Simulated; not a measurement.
# The Hf-Os system: small convex hull from a Python script

Aim: a small convex hull, for the Hf-Os system, run from a script.

Program: an electronic-structure code through its Python package. Level of theory: DFT r2SCAN, plane waves, norm-conserving potentials. These are calculated values, not measurements.

## Step 1: Starting point

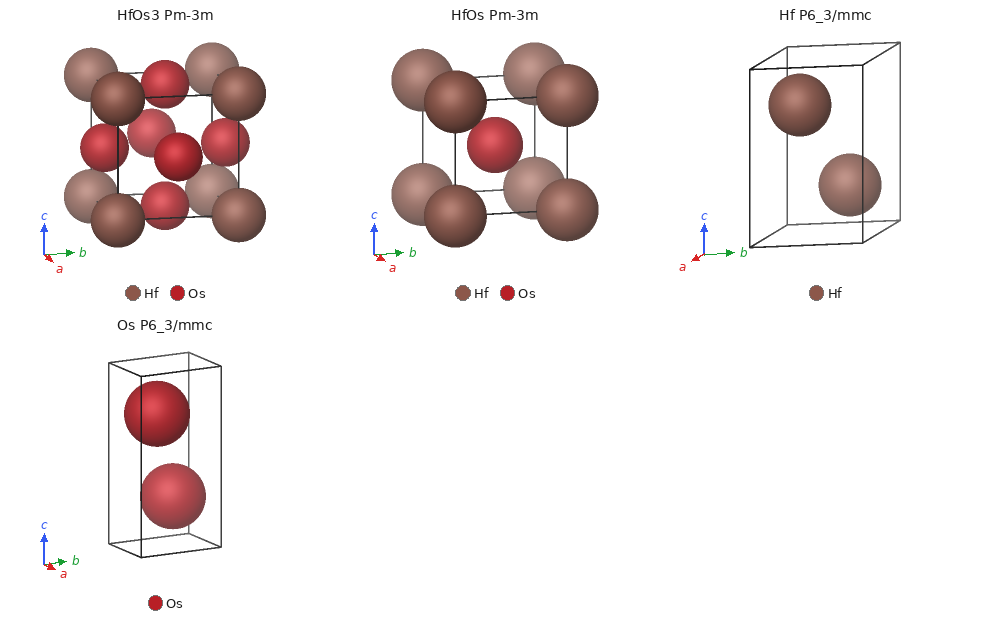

The starting structures, one conventional cell each, each at its own scale.

No structure file is read: the coordinates are typed or built in the script.

## Step 2: Script

Contents of hull_hfos3.py:

```python
"""Convex hull of a few Hf-Os phases, after relaxing atoms and volume at fixed cell shape."""

from collections import Counter
import warnings

import dft as az
import matplotlib.pyplot as plt
import numpy as np
import pandas as pd

PHASES = {
    "HfOs3 Pm-3m": (
        [(3.973561, 0.0, 0.0), (0.0, 3.973561, 0.0), (0.0, 0.0, 3.973561)],
        [
            ("Hf", (0.0, 0.0, 0.0)),
            ("Os", (0.5, 0.5, 0.0)),
            ("Os", (0.5, 0.0, 0.5)),
            ("Os", (0.0, 0.5, 0.5)),
        ],
    ),
    "HfOs Pm-3m": (
        [(3.239, 0.0, 0.0), (0.0, 3.239, 0.0), (0.0, 0.0, 3.239)],
        [
            ("Hf", (0.0, 0.0, 0.0)),
            ("Os", (0.5, 0.5, 0.5)),
        ],
    ),
    "Hf": (
        [(3.1967, 0.0, 0.0), (-1.59835, 2.768423, 0.0), (0.0, 0.0, 5.0578)],
        [
            ("Hf", (1 / 3, 2 / 3, 0.25)),
            ("Hf", (2 / 3, 1 / 3, 0.75)),
        ],
    ),
    "Os": (
        [(2.7341, 0.0, 0.0), (-1.36705, 2.3678, 0.0), (0.0, 0.0, 4.3197)],
        [
            ("Os", (1 / 3, 2 / 3, 0.25)),
            ("Os", (2 / 3, 1 / 3, 0.75)),
        ],
    ),
}


def build(vectors, sites):
    crystal = az.Crystal(lattice=az.Lattice.of(vectors))
    for symbol, position in sites:
        crystal = crystal.atom(symbol, position)
    return crystal


def solve(name, crystal):
    calc = (
        crystal.calculation()
        .pseudopotentials("nc")
        .mixing("anderson")
        .functional("r2SCAN")
        .scf(max_iterations=60, extra_bands=6, lower_state_search="off")
        .kpoints(spacing=0.39)
        .occupations("cold", width=0.05)
    )
    calc = calc.relax(force_tolerance=0.01, max_steps=60, fix_cell=["shape"])
    return calc.run()


def counts(outcome):
    return Counter(site.symbol for site in outcome.lattice.sites)

def formation_energy(outcome, mu):
    n = counts(outcome)
    return (outcome.report["energy_sigma0_ev"] - sum(k * mu[element] for element, k in n.items())) / sum(n.values())

warnings.simplefilter("ignore")

phases = {name: build(*cell) for name, cell in PHASES.items()}

done = {name: solve(name, crystal) for name, crystal in phases.items()}

# energy of one atom in its reference phase
references = {"Hf": "Hf", "Os": "Os"}
mu = {element: done[name].report["energy_sigma0_ev"] / len(done[name].lattice.sites) for element, name in references.items()}
points = sorted((counts(o)["Os"] / len(o.lattice.sites), formation_energy(o, mu), name) for name, o in done.items())

# walk in x and drop points that lie above the chord
hull = []
for x, e, _ in points:
    while len(hull) > 1 and (hull[-1][0] - hull[-2][0]) * (e - hull[-2][1]) - (hull[-1][1] - hull[-2][1]) * (x - hull[-2][0]) <= 0:
        hull.pop()
    hull.append((x, e))
rows = [(name, x, e, e - np.interp(x, *zip(*hull))) for x, e, name in points]
print(pd.DataFrame(rows, columns=["phase", "x(Os)", "E_form (eV/atom)", "above hull (eV/atom)"]).round(4).to_string(index=False))
print("on the hull of these phases:", ", ".join(row[0] for row in rows if row[3] < 1e-6))
stable = [row for row in rows if row[3] < 1e-6]
plt.figure(figsize=(4.5, 3.2))
plt.plot([row[1] for row in stable], [row[2] for row in stable], "k-o")
plt.plot([row[1] for row in rows], [row[2] for row in rows], "r.")
plt.xlabel("fraction of Os")
plt.ylabel("formation energy (eV/atom)")
plt.tight_layout()
plt.savefig("hull.png", dpi=100)
```

## Step 3: The calls as engine input

The package turns the script's settings into the engine's input (first run):

```yaml
crystal:
  lattice:
    - [3.973561, 0.0, 0.0]
    - [0.0, 3.973561, 0.0]
    - [0.0, 0.0, 3.973561]
  atoms:
    - { symbol: Hf, position: [0.0, 0.0, 0.0] }
    - { symbol: Os, position: [0.5, 0.5, 0.0] }
    - { symbol: Os, position: [0.5, 0.0, 0.5] }
    - { symbol: Os, position: [0.0, 0.5, 0.5] }
kpoints:
  mp_grid:
    kspacing: 0.39
hamiltonian:
  xc: r2scan
  pseudopotentials:
    kind: nc
scf:
  max_iter: 60
  n_extra_bands: 6
  lower_state_search: "off"
  mixing:
    algorithm: anderson
  occupations:
    method: cold
    width: 0.05
relax:
  f_tol: 0.01
  max_steps: 60
  cell:
    fix: [shape]
```

## Step 4: Launch

Launch:

```
$ python hull_hfos3.py
```

What it wrote:

```text
      phase  x(Os)  E_form (eV/atom)  above hull (eV/atom)
         Hf   0.00            0.0000                0.0000
 HfOs Pm-3m   0.50           -0.8258                0.0000
HfOs3 Pm-3m   0.75           -0.1003                0.3126
         Os   1.00            0.0000                0.0000
on the hull of these phases: Hf, HfOs Pm-3m, Os
```

Run time: 2.5 min. Hardware: 1 thread of Arm Neoverse V2, shared host; peak memory 1 GiB.

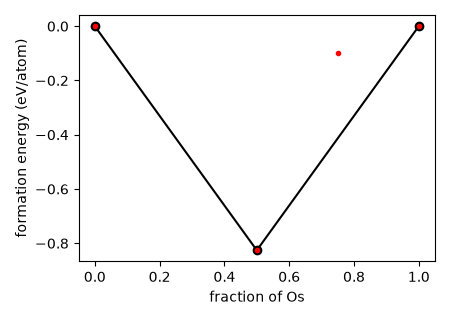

The script's own figure, hull.png.

## Step 5: The runs side by side

The 4 runs, in the order started:

| run | system | space group at the end | energy (eV/atom) | from the elements (meV/atom) | final volume (Å³/atom) | pressure (GPa) | SCF cycles in all | CPU time (s) |
| --- | --- | --- | --- | --- | --- | --- | --- | --- |
| 1 | HfOs3 (4 atoms) | Pm-3m | -5890.7478 | -100.3 | 15.44 | 0.02 | 44 | 61 |
| 2 | HfOs (2 atoms) | Pm-3m | -8578.0821 | -825.8 | 17.11 | -0.01 | 38 | 26 |
| 3 | Hf (2 atoms) | P6_3/mmc | -13950.4741 | 0.0 | 22.44 | 0.00 | 30 | 42 |
| 4 | Os (2 atoms) | P6_3/mmc | -3204.0385 | 0.0 | 14.04 | -0.03 | 23 | 22 |

Energies are extrapolated to zero smearing width, as in the script. Totals carry meaning only in balanced differences at one level of theory.

## Step 6: How the relaxation of run 1 went

The steps of the relaxation:

| step | E - E(step 1) (eV/cell) | largest force component (eV/Å) | pressure (GPa) | volume (Å³) |
| --- | --- | --- | --- | --- |
| 1 | 0.0000 | 0.0000 | -4.66 | 62.74 |
| 2 | 0.1072 | 0.0000 | 15.10 | 59.06 |
| 3 | -0.0145 | 0.0000 | -0.36 | 61.83 |
| 4 | -0.0145 | 0.0000 | 0.01 | 61.76 |
| 5 | -0.0144 | 0.0000 | 0.02 | 61.76 |

Step 1 is the start. Step 5 repeats the geometry before it on a plane-wave basis chosen anew for that cell, so its energy need not be comparable with the rows above. Step 2 was tried and not accepted.

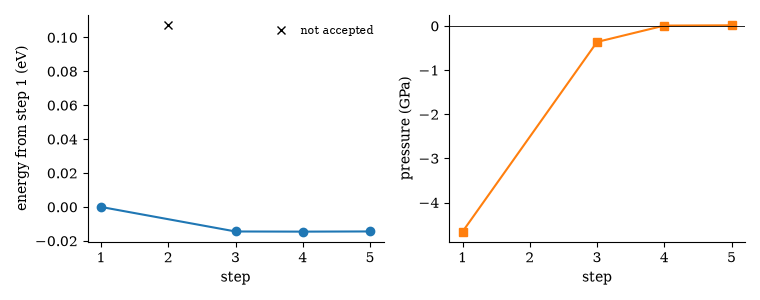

Energy and pressure along the relaxation.

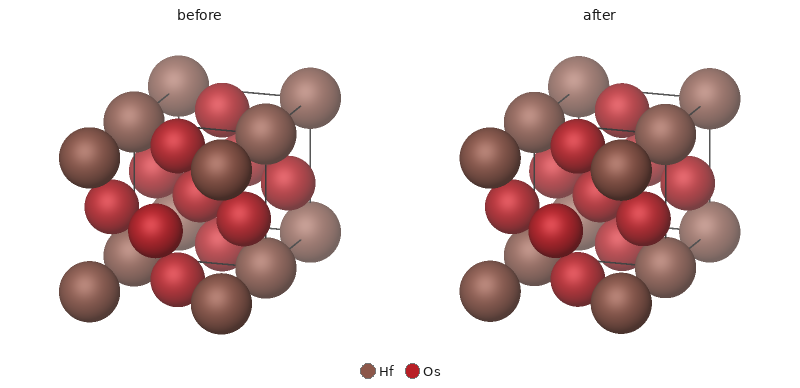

The structure before (left) and after (right) the relaxation, drawn at the same scale. The change is too small to see at this scale.

|  | before | after | change |
| --- | --- | --- | --- |
| a (Å) | 3.974 | 3.953 | -0.5 % |
| b (Å) | 3.974 | 3.953 | -0.5 % |
| c (Å) | 3.974 | 3.953 | -0.5 % |
| volume (Å³/atom) | 15.68 | 15.44 | -1.6 % |
| shortest distance (Å) | 2.810 | 2.795 | -0.5 % |
| space group (0.01 Å) | Pm-3m | Pm-3m | same |

The run keeps the 48 symmetry operations of the start, so it could not have lowered the symmetry.

## Step 7: How the relaxation of run 2 went

Relaxation path:

```csv
step,energy from step 1 (eV/cell),largest force component (eV/Å),pressure (GPa),volume (Å³)
1,0.0000,0.0000,1.77,33.98
2,0.0114,0.0000,-5.13,35.01
3,-0.0013,0.0000,-0.06,34.24
4,-0.0013,0.0000,0.00,34.23
5,-0.0014,0.0000,-0.01,34.23
```

Step 1 is the start. Step 5 repeats the geometry before it on a plane-wave basis chosen anew for that cell, so its energy need not be comparable with the rows above. Step 2 was tried and not accepted.

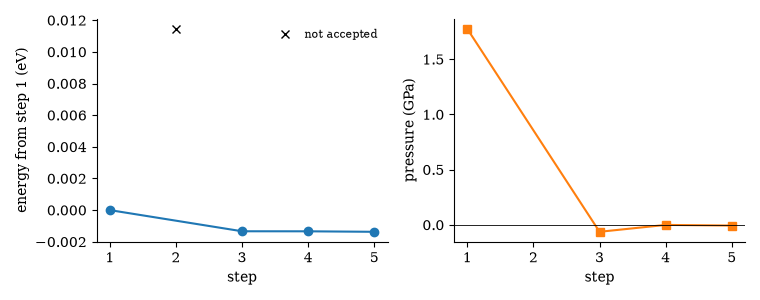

Energy and pressure along the relaxation.

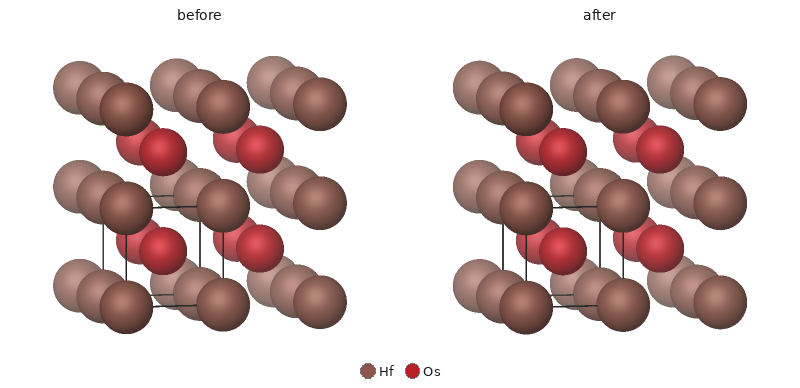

The structure before (left) and after (right) the relaxation, drawn at the same scale. The change is too small to see at this scale.

|  | before | after | change |
| --- | --- | --- | --- |
| a (Å) | 3.239 | 3.247 | +0.2 % |
| b (Å) | 3.239 | 3.247 | +0.2 % |
| c (Å) | 3.239 | 3.247 | +0.2 % |
| volume (Å³/atom) | 16.99 | 17.11 | +0.7 % |
| shortest distance (Å) | 2.805 | 2.812 | +0.2 % |
| space group (0.01 Å) | Pm-3m | Pm-3m | same |

Forces and stress were held to the start's 48 operations: a distortion of lower symmetry was not tested.

## Step 8: Results

| quantity | value |
| --- | --- |
| on the hull of these phases | Hf, HfOs Pm-3m, Os |
| runs compared | 4 |
| energy of HfOs3 (run 1) from the elements | -100 meV/atom |
| energy of HfOs (run 2) from the elements | -826 meV/atom |

**Reading.** Among these few phases the hull runs through Hf, HfOs Pm-3m, Os; other phases, not tried, may lie lower. HfOs lies 826 meV/atom below its elements, the most of the cells tried. In run 1, over 2 moves the cell shrank by 1.6 % in volume, and the space group stayed Pm-3m. In run 2, over 2 moves the cell grew by 0.7 % in volume, and the space group stayed Pm-3m. What to keep in mind:
- Such functionals run on norm-conserving files made under PBE, which can move pressures by some GPa.
- For the metals among these cells the mesh is coarse, so their volumes and pressures are rough.
- Atoms and volume are relaxed with the cell's shape held, which in cells of lower than cubic symmetry can hide stresses and shift volumes.
- Spin-orbit coupling, which matters for elements this heavy, is left out.
- Differences under about 40 meV an atom lie within the error of mesh and functional, so such verdicts may flip; only the cells listed enter the hull. Whether this is the phase that is stable at ambient conditions was not tested.
